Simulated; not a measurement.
## Single-point calculation of TaCo₃

- system: TaCo₃ (4 atoms in the cell)
- method: DFT PBE, scalar-relativistic, plane waves, PAW, spin-polarised

The structure derives from an entry of the Crystallography Open Database. It belongs to a series of runs on one base structure; here: bands on a fine mesh, Fermi surface. Figures and captions count atoms from 1; the log counts them from 0 in places.

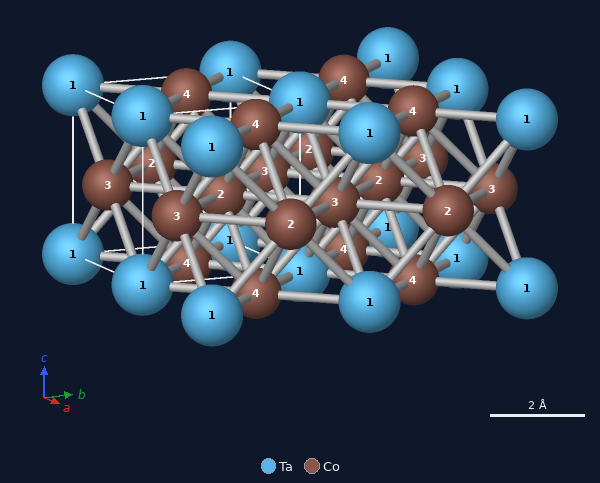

The structure as given in the input (ball-and-stick view of the cell of the calculation, repeated 2 × 2 × 1, seen slightly off an axis; atoms are numbered from 1 in the order of the input). An atom can appear more than once, as a periodic image. Near neighbours in the periodic cell (some may lie outside the picture): Ta has 12 Co at 2.60 Å; Co has 8 Co at 2.60 Å and 4 Ta at 2.60 Å.

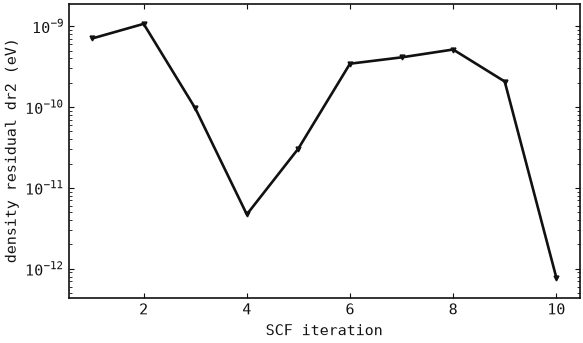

Convergence of the self-consistent field: density residual dr2 against the SCF iteration. The residual falls unevenly and jumps up by a factor of two or more 2 times on the way down.

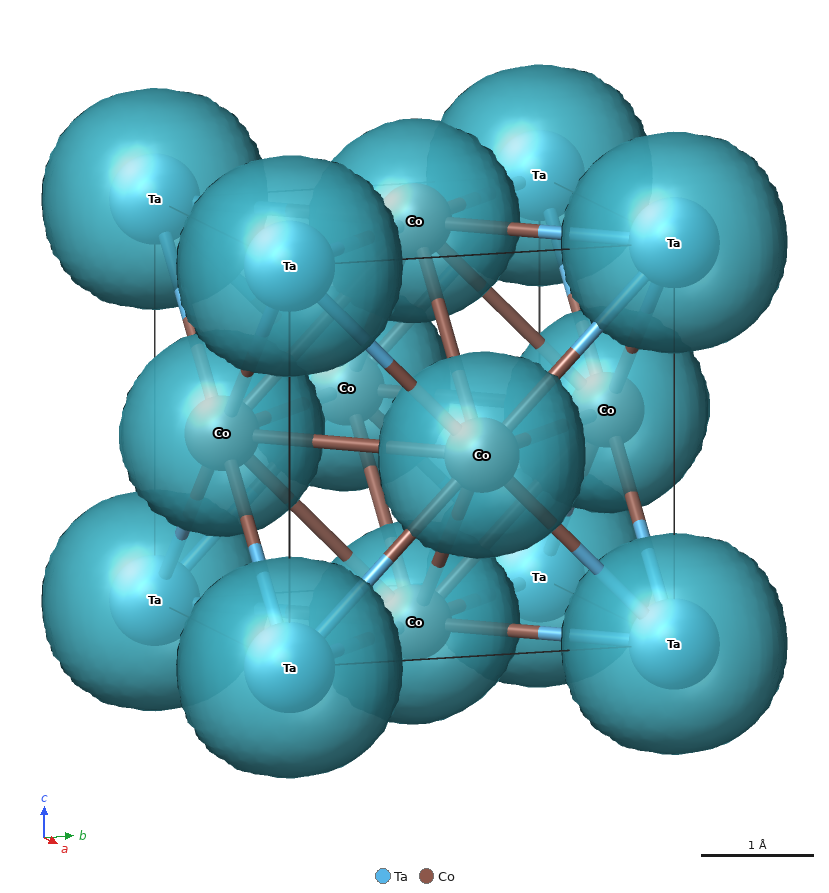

Isosurface of the valence pseudo-density at 0.6 e/Å³ (cyan), seen at an oblique angle. Sticks mark near contacts. The outline is the cell set on symmetry axes. At this value the density breaks into separate islands; it holds about 80 % of the electrons treated as valence (semicore included). It is pinched off along the Ta–Co (2.60 Å) and Co–Co (2.60 Å) contacts. On the grid the lowest density along these lines, outside the cores, is 0.36 e/Å³ (Ta–Co, 2.60 Å) and 0.31 e/Å³ (Co–Co, 2.60 Å). Core electrons are frozen (PAW), so the fields are smoothed inside the atomic spheres.

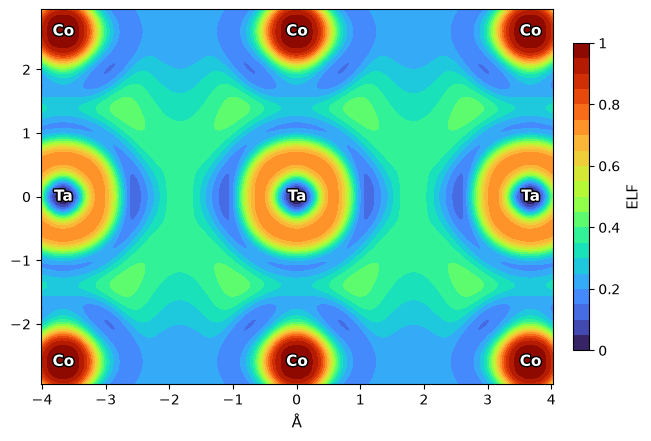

ELF on the (101) plane of the conventional cell. The section cuts through Ta and Co sites. Ta–Co (2.60 Å): the ELF is about 0.25 at the midpoint; no shared electron pair. The strong features right at Ta and Co lie inside the PAW spheres (semicore, d or f shells) and say nothing about bonding.

The input and output of the run follow.

### Input
```yaml
crystal:
  lattice:
    - [3.6700009157, 0.0, 0.0]
    - [0.0, 3.6700009157, 0.0]
    - [0.0, 0.0, 3.6700009157]
  atoms:
    - { symbol: Ta, position: [0.0, 0.0, 0.0] }
    - { symbol: Co, position: [0.0, 0.5, 0.5], spin: 0.05 }
    - { symbol: Co, position: [0.5, 0.0, 0.5], spin: 0.05 }
    - { symbol: Co, position: [0.5, 0.5, 0.0], spin: 0.05 }
basis:
  ecutwfc: 420
  ecutrho_ratio: 4
kpoints:
  mp_grid: { grid: [10, 10, 10] }
hamiltonian:
  xc: pbe
scf:
  occupations: { method: gaussian, width: 0.05 }
  lower_state_search: "off"
output:
  forces: true
  stress: true
  eigenvalues: true
  populations: true
  eigenstates:
    nscf_kmesh: { grid: [12, 12, 12] }
    de_dk: true
    e_range: [-2.5, 2.5]
  write_density: true
  write_potential: true
  elf: true
  volumetric_format: npy
magnetization:
  spin_polarized: true
checkpoint:
  read: start.run
  write: ck
  compress: false
  write_wavefunctions: false
  write_every: 100000
```

Launched with:
```bash
dft run input.yaml --threads 4 --pin off --max-ram 9216MiB --backend cpu --events-out ev --progress --plain --runs-dir out
```

### The program's output
```
Warning: checkpoint.read: spin seed differs: saved 165e39578fdf…, current d92d2d66df2e…; the loaded state replaces the seed-built initial guess (but the starting_ns of a DFT+U solve that opens without the state's occupation matrices), so the run may converge into the producing seed's basin, or, where the symmetry group that follows from this deck's starting moments and starting_ns does not hold the saved magnetisation, lose that magnetisation at its first build. Where atoms have moved since the state was saved, this difference can also decide whether moments are moved with them. A self-consistent run of this deck without the state starts from its starting moments and, under a DFT+U term, its starting_ns
Engine: dft, aarch64-unknown-linux-gnu
Pseudopotentials: kind: paw
Pseudopotential: Ta, paw, valence charge 13, recommended cutoff 420 eV (normal), Ta.paw
Pseudopotential: Co, paw, valence charge 17, recommended cutoff 420 eV (normal), Co.paw
Functional definition: PBE
  parameter kappa = 0.804
  parameter beta = 0.06672455060314922
  exchange = pbe_x(kappa = kappa, mu = beta*pi^2/3)
  correlation = pbe_c(beta = beta)
Crystal: 4 atoms, lattice volume = 49.431 Å³
Basis set: ecut = 420 eV, 949 PW (Γ), exchange–correlation on 50×50×50 points (8 copies of the dense FFT grid, shifted against one another)
Bands: 39, of which v1, the nominal top of the filled ones, is band 32 counted from 1 (31 counted from 0)
Symmetry: 48 space group operations
Space group: Pm-3m (ITA 221), of the structure as read, at distance tolerance 3.7e-5 Å
Magnetic group: BNS 221.92 (UNI 1594), of the structure as read, at distance tolerance 3.7e-5 Å
k-points: 56 of 1000
Non-local potential: Ta, projectors of the file, l = 0: 3, l = 1: 2, l = 2: 2, l = 3: 1
Non-local potential: Co, projectors of the file, l = 0: 3, l = 1: 2, l = 2: 3, l = 3: 1
PAW form: soft (Blöchl's): semilocal exchange-correlation on the pseudo side does not see the compensation charge
PAW one-centre angular grid: Ta, 590 points (default); XC on 64 Gauss nodes
PAW one-centre angular grid: Co, 590 points (default); XC on 64 Gauss nodes
Initial density: read from a saved state, or passed on in memory by an earlier SCF of this step, an earlier step, the calling program or the single point that the run made first
Stability of the state it starts from, as read at its close in the collinear treatment: could not be told (lowest Ritz value 0.049 of the free energy's curvature over one without interaction, by its minimisation under the symmetry group of the SCF that read it); nothing settles its magnetic order
Starting moments: Σ|m| = 0.15 μB on 3 of 4 sites; this step starts from the density that it was given
Initial wavefunctions: pseudopotential atomic-orbital guess
Functional: x = pbe(κ = 0.804, μ = 0.2195149727645171), c = pbe(β = 0.06672455060314922)
iter 1 solved again at ethr=7.77e-8 eV; its pass at ethr=3.10e-3 eV (dr2=4.97e-5 eV) is discarded
SCF iter   1: F=—  HF=-25311.637094 eV  |F-HF|=—  |Δ(HF+E_count)|=         —  Δρ=1.09e-6 (↑1.09e-6 ↓6.76e-7)  dr2=7.05e-10  dr2_m=2.88e-11  M=-0.000 μB ∫|m|=0.000 μB  β_m=0.30  ethr=7.77e-8  ⟨swp⟩=3.8  Hψ=26927  notcnv=0
eigensolver tolerance schedule: the retry pair's looser diagonalisation over-reported the residual by 70551.87 of it (diagonalisation noise at an unbounded share of the residual, at the tolerance the schedule requests for it); recorded, not acted on — ethr = c·dr2/N_el stays at c = 1.0e-1
preconditioner: auto → Kerker (q_TF=auto, 2.848 Å⁻¹)  [metal: Δε(μ)=0.007 eV  Ē_g=4.608 eV  σ=0.050 eV  W_gap=0.08  n_scr=18 (ndim 8)  ℏωp=29.9 eV  f_vac=0.000  D(μ)=3.96/eV (n_scr^D=32)]
spin=Collinear: Kerker preconditioning applied to the charge; magnetization (m = ρ↑ − ρ↓) channel mixes plain (no charge-response kernel on spin).
SCF iter   2: F=—  HF=-25311.637092 eV  |F-HF|=—  |Δ(HF+E_count)|=   1.34e-6  Δρ=1.13e-6 (↑6.38e-7 ↓1.13e-6)  dr2=1.07e-9  dr2_m=2.95e-11  M=-0.000 μB ∫|m|=0.000 μB  β_m=0.30  ethr=1.10e-12  ⟨swp⟩=3.9  Hψ=12344  notcnv=0
SCF iter   3: F=—  HF=-25311.637092 eV  |F-HF|=—  |Δ(HF+E_count)|=  9.46e-11  Δρ=5.15e-7 (↑1.18e-7 ↓5.15e-7)  dr2=9.68e-11  dr2_m=2.83e-11  M=-0.000 μB ∫|m|=0.000 μB  β_m=0.53  ethr=1.10e-12  ⟨swp⟩=1.4  Hψ=4524  notcnv=0
SCF iter   4: F=—  HF=-25311.637092 eV  |F-HF|=—  |Δ(HF+E_count)|=  1.09e-11  Δρ=2.81e-7 (↑1.89e-7 ↓2.81e-7)  dr2=4.70e-12  dr2_m=2.44e-11  M=-0.000 μB ∫|m|=0.000 μB  β_m=0.77  ethr=1.00e-12  ⟨swp⟩=4.5  Hψ=18754  notcnv=0
SCF iter   5: F=—  HF=-25311.637092 eV  |F-HF|=—  |Δ(HF+E_count)|=  1.46e-11  Δρ=3.61e-7 (↑3.61e-7 ↓7.88e-8)  dr2=3.07e-11  dr2_m=1.87e-11  M=-0.000 μB ∫|m|=0.000 μB  β_m=0.88  ethr=1.00e-12  ⟨swp⟩=5.1  Hψ=16595  notcnv=0
SCF iter   6: F=—  HF=-25311.637092 eV  |F-HF|=—  |Δ(HF+E_count)|=  8.00e-11  Δρ=7.13e-7 (↑7.13e-7 ↓4.34e-7)  dr2=3.44e-10  dr2_m=1.15e-11  M=-0.000 μB ∫|m|=0.000 μB  β_m=0.87  ethr=1.00e-12  ⟨swp⟩=1.5  Hψ=4922  notcnv=0  recentre
SCF iter   7: F=—  HF=-25311.637092 eV  |F-HF|=—  |Δ(HF+E_count)|=  6.55e-11  Δρ=6.86e-7 (↑6.86e-7 ↓6.50e-7)  dr2=4.12e-10  dr2_m=6.26e-13  M=-0.000 μB ∫|m|=0.000 μB  β_m=0.79  ethr=1.00e-12  ⟨swp⟩=2.0  Hψ=5957  notcnv=0
SCF iter   8: F=—  HF=-25311.637092 eV  |F-HF|=—  |Δ(HF+E_count)|=  7.28e-12  Δρ=7.39e-7 (↑7.33e-7 ↓7.39e-7)  dr2=5.15e-10  dr2_m=8.12e-14  M=-0.000 μB ∫|m|=0.000 μB  β_m=0.90  ethr=1.00e-12  ⟨swp⟩=1.0  Hψ=4369  notcnv=0
SCF iter   9: F=—  HF=-25311.637092 eV  |F-HF|=—  |Δ(HF+E_count)|=  5.09e-11  Δρ=4.58e-7 (↑4.44e-7 ↓4.58e-7)  dr2=2.07e-10  dr2_m=3.39e-14  M=0.000 μB ∫|m|=0.000 μB  β_m=0.86  ethr=1.00e-12  ⟨swp⟩=1.0  Hψ=4368  notcnv=0
SCF iter  10: F=-25311.637092 eV  HF=-25311.637092 eV  |F-HF|=7.28e-12  |Δ(HF+E_count)|=  2.18e-11  Δρ=2.50e-8 (↑2.50e-8 ↓2.48e-8)  dr2=7.78e-13  dr2_m=1.10e-14  M=0.000 μB ∫|m|=0.000 μB  ethr=1.00e-12  ⟨swp⟩=4.8  Hψ=18764  notcnv=0
WARN: the starting moments were not kept: the SCF closed with an absolute magnetisation of 1.1e-6 μB, where they sum to 0.15 μB in size (3 sites). That is at most 0.1 of that sum. Measured as dr2_m measures the in/out step, that magnetisation stands 8.0e-13 eV from none, at or under the dr2_threshold of 1.0e-11 eV: it is no larger than a step whose dr2_m would equal this threshold. The system may hold no moment; this SCF shows only that its start led to no more than that. This SCF took its magnetisation from a saved state (the deck's checkpoint.read, a session's seed or a resume), or from the single point or search that the run made first, and not from the starting moments. Where the run's atoms have moved since that state, how it is taken is a key of its own (checkpoint.density_extrapolation: follow_atoms, where typed, takes the whole of its magnetisation to them with its atoms, but for some exceptions; the density_extrapolation keyword of a session's seed is the same key). To be rid of a resumed run's state, run its deck in a fresh run directory. To be rid of the state of a single point that the run made first, give starting moments in the input or, where a deck that gives them still makes one, type scf.lower_state_search: off. To try another start, run it without that state.
SCF 1 converged in 10 iterations: F = -25311.637092 eV  dr2 = 7.78e-13
  greatest PAW one-centre occupation: 1.000 electrons in one spin orbital (limit 2), on the Co atom at site 3 (counted from 0), in its partial waves of l = 0
NSCF: frozen V_eff on 84 k-points
no probe read this state for a lower one beside it (scf.lower_state_search): an SCF that set out along what the orbitals read of the open shells (or to have them read: on a GPU, or by another smearing), or from atoms, led an earlier run to the saved state that this one reads
SCF converged after 10 iterations
Magnetization: 0.0000 μB (32.0000 up, 32.0000 down)
Absolute magnetization: 0.0000 μB (∫|ρ↑−ρ↓|, with the PAW one-centre terms)
Spin contamination: 0.0000 ħ² per cell (⟨S²⟩ above its minimum at these occupations)
Per-site moments (μB) at R_I (Å): [(-9.407927449211927e-8, 1.0704715454615774), (3.206868853549659e-7, 1.0704715454615774), (3.2068688574356594e-7, 1.0704715454615774), (3.206868857379433e-7, 1.0704715454615774)]
Free energy (F): -25311.637092 eV
Harris-Foulkes:  -25311.637092 eV  (|F-HF|=7.28e-12)
Internal energy: -25311.632138 eV  (E = F + TS)
E sigma→0 (E₀):  -25311.634615 eV
Entropy (-TS):   -0.004955 eV (-1.239 meV/atom)
Fermi energy:    19.081962 eV
--- Per-component energies (eV) ---
  E_band       = -802.285833
  E_kinetic    = 1732.100338
  E_local      = -9522.566382  (includes V_loc(G=0)·N_el)
  E_nonlocal   = 1372.496388
  E_hartree    = 4007.794834
  E_xc         = -697.157119
  E_vxc        = -821.881259  (∫ρ·V_xc dr)
  E_paw        = -12940.747909  (= ΣΔE_a)
  E_vpaw       = -1578.025040  (= ΣTr[D̂ρ^β])
  E_aug_tail   = 0.000366  (compensation charges beyond the density's cutoff)
  E_ewald      = -9263.552654
  E_smearing   = -0.004955  (= −TS)
  E_closure    = 0.000000  (closes the sum)
  Σ components = -25311.637092   (vs F -25311.637092, Δ=0.00e0)
--- Forces (eV/Å), atoms counted from 1 ---
  atom   1  Ta    -0.00000000     0.00000000     0.00000000
  atom   2  Co     0.00000000    -0.00000000     0.00000000
  atom   3  Co     0.00000000    -0.00000000     0.00000000
  atom   4  Co    -0.00000000     0.00000000    -0.00000000
  max |Σ_I F_I| component: 1.09e-28 eV/Å
--- Stress (GPa, compression-positive) ---
       -6.589537       0.000000      -0.000000
       -0.000000      -6.589537       0.000000
       -0.000000       0.000000      -6.589537
  P = ⅓ Tr σ = -6.5895 GPa (-65.895 kbar)
--- Band table (eV; the first three rows and the last of 112) ---
  k-point 0 ↑: bands = ["-75.6166", "-75.5846", "-75.5846", "-48.6640", "-38.9564", "-38.9564", "-38.9564", "-38.8920", "-38.8920", "-38.8920", "-38.7903", "-38.7903", "-38.7903", "-15.1694", "-15.1694", "-15.1694", "10.4337", "14.1609", "14.1609", "15.3835", "15.3981", "15.3981", "15.3981", "17.6686", "17.6686", "17.6686", "18.8592", "18.8592", "19.3045", "19.5892", "19.5892", "19.5892", "21.6021", "21.6021", "21.9989", "21.9989", "21.9989", "23.3571", "23.3571"]
  k-point 1 ↑: bands = ["-75.6159", "-75.5853", "-75.5846", "-48.6640", "-38.9545", "-38.9545", "-38.9533", "-38.8926", "-38.8926", "-38.8923", "-38.7934", "-38.7916", "-38.7916", "-15.1778", "-15.1697", "-15.1697", "10.5757", "14.2435", "14.2435", "15.4265", "15.4489", "15.4593", "15.4593", "17.6102", "17.7090", "17.7090", "18.8083", "18.8689", "19.2546", "19.3708", "19.3708", "19.5893", "20.9385", "21.5250", "21.6873", "21.6873", "22.2165", "23.3373", "23.8149"]
  k-point 2 ↑: bands = ["-75.6139", "-75.5873", "-75.5846", "-48.6639", "-38.9490", "-38.9490", "-38.9446", "-38.8944", "-38.8944", "-38.8928", "-38.8020", "-38.7952", "-38.7952", "-15.1995", "-15.1705", "-15.1705", "10.9889", "14.4358", "14.4768", "15.5532", "15.5974", "15.6421", "15.6421", "17.4414", "17.8241", "17.8241", "18.6593", "18.8415", "18.8415", "18.8879", "19.1087", "19.5897", "19.8600", "21.1326", "21.1326", "21.3222", "22.2307", "23.2867", "24.7463"]
  k-point 55 ↓: bands = ["-75.5952", "-75.5952", "-75.5952", "-48.6593", "-38.9687", "-38.9687", "-38.9687", "-38.9523", "-38.8425", "-38.8425", "-38.8425", "-38.7722", "-38.7722", "-15.2235", "-15.2235", "-15.2235", "14.2851", "14.2851", "14.2851", "15.0453", "17.4294", "17.4294", "17.4294", "17.7175", "17.7175", "17.7175", "17.7532", "17.7532", "18.8508", "19.3727", "19.3727", "19.3727", "19.6965", "19.6965", "19.6965", "21.0811", "21.0811", "21.0811", "22.9979"]
--- Löwdin populations: 4 sites ---
  site symbol       q [e]    m [muB]
     0     Ta     13.0032    -0.0000
     1     Co     16.7592     0.0000
     2     Co     16.7592     0.0000
     3     Co     16.7592     0.0000
  spilling = 0.011238 (of n_electrons = 64.000000)
--- Fermi surface from the table of eigenstates, both spin states counted (twice the sheets' area in a run without spin) ---
  How far the three rows differ hints at the mesh's error and does not bound it.
  reading                E - E_F (eV)   area (Å⁻²)  resistivity times mean free path along x, y, z (Ω·m²), under one mean free path over the surface
  by tetrahedra                0.0063       29.289  1.0438e-15  1.0438e-15  1.0438e-15
  by the states' slopes  not read: the table lacks a row of a band that the level cuts (widen output.eigenstates.e_range, raise output.eigenstates.top_band)
  on every second point        0.0047       26.240  1.1651e-15  1.1651e-15  1.1651e-15
```

### File populations.tsv
```
# site	symbol	l	j	q_up	q_dn
# orbitals = lowdin
# n_electrons = 64.000000
# spilling = 0.011238
0	Ta	0_5S	-	0.981450	0.981450
0	Ta	0_6S	-	0.513251	0.513251
0	Ta	1_5P	-	2.993927	2.993927
0	Ta	2_5D	-	2.012966	2.012966
1	Co	0_3S	-	0.990409	0.990409
1	Co	0_4S	-	0.422784	0.422784
1	Co	1_3P	-	2.997230	2.997230
1	Co	2_3D	-	3.969170	3.969170
2	Co	0_3S	-	0.990409	0.990409
2	Co	0_4S	-	0.422784	0.422784
2	Co	1_3P	-	2.997230	2.997230
2	Co	2_3D	-	3.969170	3.969170
3	Co	0_3S	-	0.990409	0.990409
3	Co	0_4S	-	0.422784	0.422784
3	Co	1_3P	-	2.997230	2.997230
3	Co	2_3D	-	3.969170	3.969170
```

### Key numbers

| quantity | value |
| --- | --- |
| outcome | converged |
| space group (tolerance 0.01 Å) | Pm-3m (221) |
| electrons treated | 64 |
| free energy | −25311.6371 eV |
| Fermi energy | 19.082 eV |
| gap on the k-point mesh | none (metallic) |
| net moment of the cell | 0.00 μB |
| integrated absolute moment | 0.00 μB |
| pressure | −6.59 GPa |
| largest force (length of the vector) | under 0.001 eV/Å |
| hardware | 4 threads of Arm Neoverse V1, 24 GiB of memory available, shared host |
| wall time | 11 s (CPU time 40 s) |
| peak memory | 0.51 GiB |

### Remarks

The program warns: some starting moments were not kept; the state was not tested for a lower one. Spin–orbit coupling is left out, which matters for Ta. The cell is under a tension of 6.6 GPa at this level, so it is not at its equilibrium volume.
